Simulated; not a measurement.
# Single-point calculation, with input and output: MoTe2

System: MoTe2 (P-6m2, 48 atoms in the cell).
Method: DFT PBE, scalar-relativistic, plane waves, PAW, no spin polarisation.

The structure derives from a Materials Project entry. Figures and captions count atoms from 1; the log counts them from 0 in places.

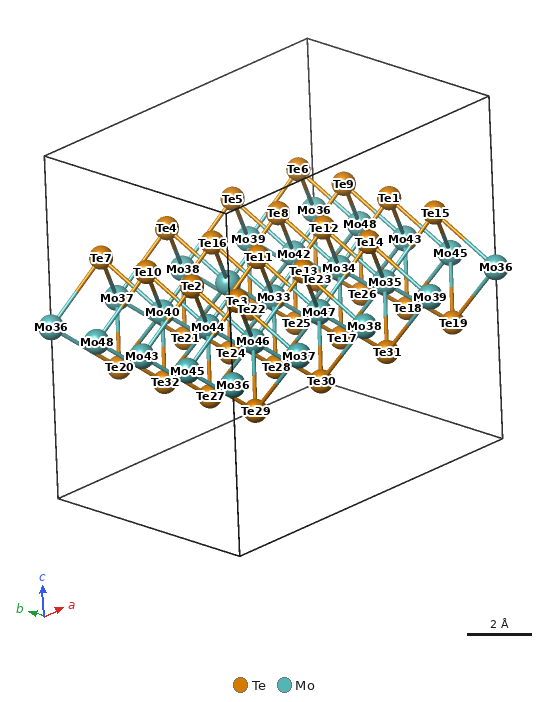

The input geometry (ball-and-stick view of the cell of the calculation, with the vacuum cut short, seen slightly off an axis; atoms are numbered from 1 in the order of the input). An atom can appear more than once, as a periodic image.

## Input file
```yaml
crystal:
  lattice:
    - [7.120464, 12.333008, 0.0]
    - [14.24093, 0.0, 0.0]
    - [1.780116, 3.083252, -17.524058]
  atoms:
    - { symbol: Te, position: [0.891131, 0.416666, 0.102144] }
    - { symbol: Te, position: [0.141131, 0.416666, 0.102144] }
    - { symbol: Te, position: [0.141131, 0.166666, 0.102144] }
    - { symbol: Te, position: [0.391131, 0.916666, 0.102144] }
    - { symbol: Te, position: [0.641131, 0.916666, 0.102144] }
    - { symbol: Te, position: [0.891131, 0.916666, 0.102144] }
    - { symbol: Te, position: [0.141131, 0.916666, 0.102144] }
    - { symbol: Te, position: [0.641131, 0.666666, 0.102144] }
    - { symbol: Te, position: [0.891131, 0.666666, 0.102144] }
    - { symbol: Te, position: [0.141131, 0.666666, 0.102144] }
    - { symbol: Te, position: [0.391131, 0.416666, 0.102144] }
    - { symbol: Te, position: [0.641131, 0.416666, 0.102144] }
    - { symbol: Te, position: [0.391131, 0.166666, 0.102144] }
    - { symbol: Te, position: [0.641131, 0.166666, 0.102144] }
    - { symbol: Te, position: [0.891131, 0.166666, 0.102144] }
    - { symbol: Te, position: [0.391131, 0.666666, 0.102144] }
    - { symbol: Te, position: [0.692203, 0.416666, 0.897856] }
    - { symbol: Te, position: [0.942203, 0.416666, 0.897856] }
    - { symbol: Te, position: [0.942203, 0.166666, 0.897856] }
    - { symbol: Te, position: [0.192203, 0.916666, 0.897856] }
    - { symbol: Te, position: [0.442203, 0.916666, 0.897856] }
    - { symbol: Te, position: [0.692203, 0.916666, 0.897856] }
    - { symbol: Te, position: [0.942203, 0.916666, 0.897856] }
    - { symbol: Te, position: [0.442203, 0.666666, 0.897856] }
    - { symbol: Te, position: [0.692203, 0.666666, 0.897856] }
    - { symbol: Te, position: [0.942203, 0.666666, 0.897856] }
    - { symbol: Te, position: [0.192203, 0.416666, 0.897856] }
    - { symbol: Te, position: [0.442203, 0.416666, 0.897856] }
    - { symbol: Te, position: [0.192203, 0.166666, 0.897856] }
    - { symbol: Te, position: [0.442203, 0.166666, 0.897856] }
    - { symbol: Te, position: [0.692203, 0.166666, 0.897856] }
    - { symbol: Te, position: [0.192203, 0.666666, 0.897856] }
    - { symbol: Mo, position: [0.5, 0.5, 0.0] }
    - { symbol: Mo, position: [0.75, 0.5, 0.0] }
    - { symbol: Mo, position: [0.75, 0.25, 0.0] }
    - { symbol: Mo, position: [0.0, 0.0, 0.0] }
    - { symbol: Mo, position: [0.25, 0.0, 0.0] }
    - { symbol: Mo, position: [0.5, 0.0, 0.0] }
    - { symbol: Mo, position: [0.75, 0.0, 0.0] }
    - { symbol: Mo, position: [0.25, 0.75, 0.0] }
    - { symbol: Mo, position: [0.5, 0.75, 0.0] }
    - { symbol: Mo, position: [0.75, 0.75, 0.0] }
    - { symbol: Mo, position: [0.0, 0.5, 0.0] }
    - { symbol: Mo, position: [0.25, 0.5, 0.0] }
    - { symbol: Mo, position: [0.0, 0.25, 0.0] }
    - { symbol: Mo, position: [0.25, 0.25, 0.0] }
    - { symbol: Mo, position: [0.5, 0.25, 0.0] }
    - { symbol: Mo, position: [0.0, 0.75, 0.0] }
basis:
  ecutwfc: 420
  fft_grid_basis: typed
kpoints:
  mp_grid: { grid: [1, 1, 1] }
hamiltonian:
  xc: pbe
  pseudopotentials: { kind: paw }
scf:
  occupations: { method: gaussian, width: 0.05 }
output:
  forces: true
  stress: false
  eigenvalues: true
  bader: false
  write_density: true
  volumetric_format: npy
```

Run as:
```bash
dft run input.yaml --threads 8 --pin off --max-ram 16384MiB --backend cpu --events-out ev --progress --plain --runs-dir out
```

## What the program printed
```
Engine: dft, aarch64-unknown-linux-gnu
Pseudopotentials: kind: paw
Pseudopotential: Te, paw, valence charge 16, recommended cutoff 420 eV (normal), Te.paw
Pseudopotential: Mo, paw, valence charge 14, recommended cutoff 420 eV (normal), Mo.paw
Functional definition: PBE
  parameter kappa = 0.804
  parameter beta = 0.06672455060314922
  exchange = pbe_x(kappa = kappa, mu = beta*pi^2/3)
  correlation = pbe_c(beta = beta)
Crystal: 48 atoms, lattice volume = 3077.812 Å³
Basis set: ecut = 420 eV, 60145 PW (Γ), exchange–correlation on 192×192×240 points (8 copies of the dense FFT grid, shifted against one another)
Bands: 442, of which v1, the nominal top of the filled ones, is band 368 counted from 1 (367 counted from 0)
Symmetry: 32 space group operations
Space group: P-6m2 (ITA 187), of the structure as read, at distance tolerance 1.5e-4 Å
k-points: 1
Non-local potential: Te, projectors of the file, l = 0: 2, l = 1: 2, l = 2: 2, l = 3: 2
Non-local potential: Mo, projectors of the file, l = 0: 3, l = 1: 2, l = 2: 2, l = 3: 1
PAW form: soft (Blöchl's): semilocal exchange-correlation on the pseudo side does not see the compensation charge
PAW one-centre angular grid: Te, 590 points (default); XC on 64 Gauss nodes
PAW one-centre angular grid: Mo, 590 points (default); XC on 64 Gauss nodes
Initial density: superposition of atomic densities (neutral atoms: chi_scale 0, normalization atom), corrected by the library's trained network
Initial wavefunctions: pseudopotential atomic-orbital guess
Functional: x = pbe(κ = 0.804, μ = 0.2195149727645171), c = pbe(β = 0.06672455060314922)
SCF iter   1: F=—  HF=-302668.236172 eV  |F-HF|=—  |Δ(HF+E_count)|=         —  Δρ=2.92e-3  dr2=1.02e-1  ethr=1.77e-3  ⟨swp⟩=8.0  Hψ=1813  notcnv=0
preconditioner: auto → Resta (q_TF=auto, 2.149 Å⁻¹)  ε∞=3.6  [insulator: Δε(μ)=1.697 eV  Ē_g=6.999 eV  σ=0.050 eV  W_gap=1.00  n_scr=500 (ndim 8)  ℏωp=11.4 eV  f_vac=0.584  D(μ)=0.00/eV (n_scr^D=0)  ε∞_Penn≈3.6  vacuum switching on, ρ_ref=3.6e-3 e/Å³]
SCF iter   2: F=—  HF=-302668.313624 eV  |F-HF|=—  |Δ(HF+E_count)|=   7.75e-2  Δρ=1.60e-3  dr2=3.09e-2  ethr=1.38e-5  ⟨swp⟩=2.0  Hψ=715  notcnv=0  defer=11
SCF iter   3: F=—  HF=-302668.352325 eV  |F-HF|=—  |Δ(HF+E_count)|=   3.87e-2  Δρ=1.57e-4  dr2=1.37e-3  ethr=4.19e-6  ⟨swp⟩=2.0  Hψ=527  notcnv=0  defer=1
automatic band count: iteration 3 solves 426 bands in place of 442: the levels show a gap, and the empty bands left out lie too high to hold charge; the band table lists the bands solved (type scf.n_extra_bands for more)
SCF iter   4: F=—  HF=-302668.352974 eV  |F-HF|=—  |Δ(HF+E_count)|=   6.50e-4  Δρ=1.67e-4  dr2=2.46e-3  ethr=1.86e-7  ⟨swp⟩=2.0  Hψ=751  notcnv=0  defer=1
SCF iter   5: F=—  HF=-302668.352776 eV  |F-HF|=—  |Δ(HF+E_count)|=   1.98e-4  Δρ=4.37e-5  dr2=1.42e-4  ethr=1.86e-7  ⟨swp⟩=2.0  Hψ=495  notcnv=0  defer=1
SCF iter   6: F=—  HF=-302668.352533 eV  |F-HF|=—  |Δ(HF+E_count)|=   2.43e-4  Δρ=1.46e-5  dr2=5.94e-6  ethr=1.93e-8  ⟨swp⟩=4.0  Hψ=866  notcnv=0  defer=1
SCF iter   7: F=—  HF=-302668.354060 eV  |F-HF|=—  |Δ(HF+E_count)|=   1.53e-3  Δρ=3.14e-6  dr2=3.28e-7  ethr=8.08e-10  ⟨swp⟩=2.0  Hψ=735  notcnv=0  defer=1
SCF iter   8: F=-302668.354061 eV  HF=-302668.354061 eV  |F-HF|=2.44e-9  |Δ(HF+E_count)|=   3.38e-7  Δρ=5.20e-7  dr2=1.30e-8  ethr=1.36e-11  ⟨swp⟩=12.0  Hψ=2058  notcnv=0
SCF 1 converged in 8 iterations: F = -302668.354061 eV  dr2 = 1.30e-8
  greatest PAW one-centre occupation: 0.998 electrons in one spin orbital (limit 2), on the Mo atom at site 47 (counted from 0), in its partial waves of l = 0
SCF converged after 8 iterations
Free energy (F): -302668.354061 eV
Harris-Foulkes:  -302668.354061 eV  (|F-HF|=2.44e-9)
Internal energy: -302668.354061 eV  (E = F + TS)
E sigma→0 (E₀):  -302668.354061 eV
Fermi energy:    2.338846 eV
--- Per-component energies (eV) ---
  E_band       = -16840.480928
  E_kinetic    = 12851.750351
  E_local      = -436142.093515  (includes V_loc(G=0)·N_el)
  E_nonlocal   = -7621.856353
  E_hartree    = 217777.035845
  E_xc         = -6914.892651
  E_vxc        = -6999.331529  (∫ρ·V_xc dr)
  E_paw        = -200430.937584  (= ΣΔE_a)
  E_vpaw       = -14482.978434  (= ΣTr[D̂ρ^β])
  E_aug_tail   = -0.005035  (compensation charges beyond the density's cutoff)
  E_ewald      = 117812.644882
  E_smearing   = -0.000000  (= −TS)
  E_closure    = -0.000000  (closes the sum)
  Σ components = -302668.354061   (vs F -302668.354061, Δ=0.00e0)
--- Forces (eV/Å), atoms counted from 1 ---
  atom   1  Te     0.00004971    -0.00002625    -0.22619018
  atom   2  Te     0.00004971    -0.00002625    -0.22619018
  atom   3  Te     0.00004971    -0.00002625    -0.22619018
  atom   4  Te     0.00004971    -0.00002625    -0.22619018
  atom   5  Te     0.00004971    -0.00002625    -0.22619018
  atom   6  Te     0.00004971    -0.00002625    -0.22619018
  atom   7  Te     0.00004971    -0.00002625    -0.22619018
  atom   8  Te     0.00004971    -0.00002625    -0.22619018
  atom   9  Te     0.00004971    -0.00002625    -0.22619018
  atom  10  Te     0.00004971    -0.00002625    -0.22619018
  atom  11  Te     0.00004971    -0.00002625    -0.22619018
  atom  12  Te     0.00004971    -0.00002625    -0.22619018
  atom  13  Te     0.00004971    -0.00002625    -0.22619018
  atom  14  Te     0.00004971    -0.00002625    -0.22619018
  atom  15  Te     0.00004971    -0.00002625    -0.22619018
  atom  16  Te     0.00004971    -0.00002625    -0.22619018
  atom  17  Te     0.00004759    -0.00002992     0.22619018
  atom  18  Te     0.00004759    -0.00002992     0.22619018
  atom  19  Te     0.00004759    -0.00002992     0.22619018
  atom  20  Te     0.00004759    -0.00002992     0.22619018
  atom  21  Te     0.00004759    -0.00002992     0.22619018
  atom  22  Te     0.00004759    -0.00002992     0.22619018
  atom  23  Te     0.00004759    -0.00002992     0.22619018
  atom  24  Te     0.00004759    -0.00002992     0.22619018
  atom  25  Te     0.00004759    -0.00002992     0.22619018
  atom  26  Te     0.00004759    -0.00002992     0.22619018
  atom  27  Te     0.00004759    -0.00002992     0.22619018
  atom  28  Te     0.00004759    -0.00002992     0.22619018
  atom  29  Te     0.00004759    -0.00002992     0.22619018
  atom  30  Te     0.00004759    -0.00002992     0.22619018
  atom  31  Te     0.00004759    -0.00002992     0.22619018
  atom  32  Te     0.00004759    -0.00002992     0.22619018
  atom  33  Mo    -0.00009691     0.00005595     0.00000000
  atom  34  Mo    -0.00009691     0.00005595     0.00000000
  atom  35  Mo    -0.00009691     0.00005595     0.00000000
  atom  36  Mo    -0.00009691     0.00005595     0.00000000
  atom  37  Mo    -0.00009691     0.00005595     0.00000000
  atom  38  Mo    -0.00009691     0.00005595     0.00000000
  atom  39  Mo    -0.00009691     0.00005595     0.00000000
  atom  40  Mo    -0.00009691     0.00005595     0.00000000
  atom  41  Mo    -0.00009691     0.00005595     0.00000000
  atom  42  Mo    -0.00009691     0.00005595     0.00000000
  atom  43  Mo    -0.00009691     0.00005595     0.00000000
  atom  44  Mo    -0.00009691     0.00005595     0.00000000
  atom  45  Mo    -0.00009691     0.00005595     0.00000000
  atom  46  Mo    -0.00009691     0.00005595     0.00000000
  atom  47  Mo    -0.00009691     0.00005595     0.00000000
  atom  48  Mo    -0.00009691     0.00005595     0.00000000
  max |Σ_I F_I| component: 6.20e-6 eV/Å
--- Band table (eV) ---
  k-point 0: bands = ["-58.8631", "-58.8592", "-58.8592", "-58.8592", "-58.8592", "-58.8592", "-58.8592", "-58.8553", "-58.8553", "-58.8553", ... 216 levels left out ..., "-9.9476", "-9.9476", "-9.9476", "-9.9476", "-9.9476", "-9.7509", "-9.2205", "-9.2205", "-9.2205", "-9.2205", "-9.2205", "-9.2205", "-8.8731", "-8.8731", "-8.8731", "-8.8731", "-8.8731", "-8.8731", "-8.8175", "-8.8175", "-8.8175", "-8.5022", "-8.5022", "-8.5022", "-8.5022", "-8.5022", "-8.5022", "-8.4885", "-8.4885",
      "-8.4885", "-3.5165", "-3.5165", "-3.5165", "-3.1061", "-2.7255", "-2.7255", "-2.7255", "-2.7255", "-2.7255", "-2.7255", "-2.6405", "-2.6405", "-2.6405", "-2.3811", "-2.3811", "-2.3811", "-2.3811", "-2.3811", "-2.3811", "-2.2684", "-2.2684", "-2.2684", "-2.2684", "-2.2684", "-2.2684", "-1.4957", "-1.4957", "-1.4957", "-1.3794", "-1.3794", "-1.3794", "-1.3794", "-1.3794", "-1.3794", "-1.2846", "-1.2846", "-1.2846", "-1.2846", "-1.2846",
      "-1.2846", "-1.0726", "-1.0726", "-1.0726", "-1.0726", "-1.0726", "-1.0726", "-1.0007", "-1.0007", "-1.0007", "-1.0007", "-1.0007", "-1.0007", "-0.7961", "-0.7961", "-0.7961", "-0.7961", "-0.7961", "-0.7961", "-0.4867", "-0.4867", "-0.4867", "0.1111", "0.1111", "0.1111", "0.1111", "0.1111", "0.1111", "0.1143", "0.1143", "0.1795", "0.2466", "0.2466", "0.2466", "0.4619", "0.4619", "0.4619", "0.4619", "0.4619", "0.4619",
      "0.7236", "0.7236", "0.7236", "0.7236", "0.7236", "0.7236", "0.7308", "0.7308", "0.7308", "0.7308", "0.7308", "0.7308", "0.9061", "0.9062", "1.0680", "1.0680", "1.0680", "1.0680", "1.0680", "1.0680", "1.0956", "1.0956", "1.0956", "1.4198", "1.4635", "1.4635", "1.4635", "1.4870", "1.4870", "1.4870", "1.4870", "1.4870", "1.4870", "3.1897", "3.1897", "3.1897", "3.2456", "3.2456", "3.2456", "3.2456",
      "3.2456", "3.2456", "3.3615", "3.3615", "3.3615", "3.3615", "3.3615", "3.3615", "3.5407", "3.5407", "3.5407", "3.5848", "3.5848", "3.5848", "3.5848", "3.5848", "3.5848", "3.9341", "3.9341", "3.9341", "3.9341", "3.9341", "3.9341", "3.9655", "3.9655", "3.9655", "3.9655", "3.9655", "3.9655", "4.0558", "4.0558", "4.0558", "4.0558", "4.0558", "4.0558", "4.8672", "4.8672", "5.1275", "5.1275", "5.1275",
      "5.1567", "5.1567", "5.3228", "5.3228", "5.3228", "5.3228", "5.3228", "5.3228", "5.5050", "5.5050", "5.5051"]
```

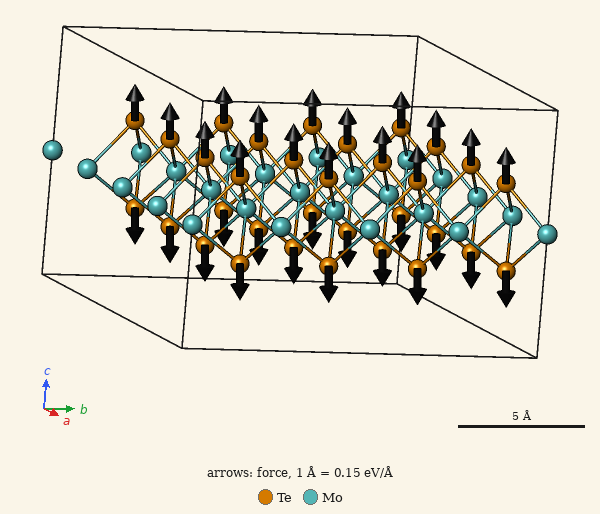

Forces on the atoms as black arrows (ball-and-stick view of the cell of the calculation, with the vacuum cut short, seen slightly off an axis). The largest act on all 32 Te atoms (0.23 eV/Å). Atoms are counted from 1 in the order of the input and aren't labelled in the picture. The geometry is not a stationary point of this energy.

## Key numbers

| quantity | value |
| --- | --- |
| outcome | converged |
| space group (tolerance 0.01 Å) | P-6m2 (187) |
| electrons treated | 736 |
| free energy | −302668.3541 eV |
| Fermi energy | 2.339 eV |
| gap on the k-point mesh | 1.70 eV |
| largest force (length of the vector) | 0.226 eV/Å |
| hardware | 8 threads of Arm Neoverse V1, 24 GiB of memory available, shared host |
| wall time | 16 s (CPU time 2 min) |
| peak memory | 3.8 GiB |
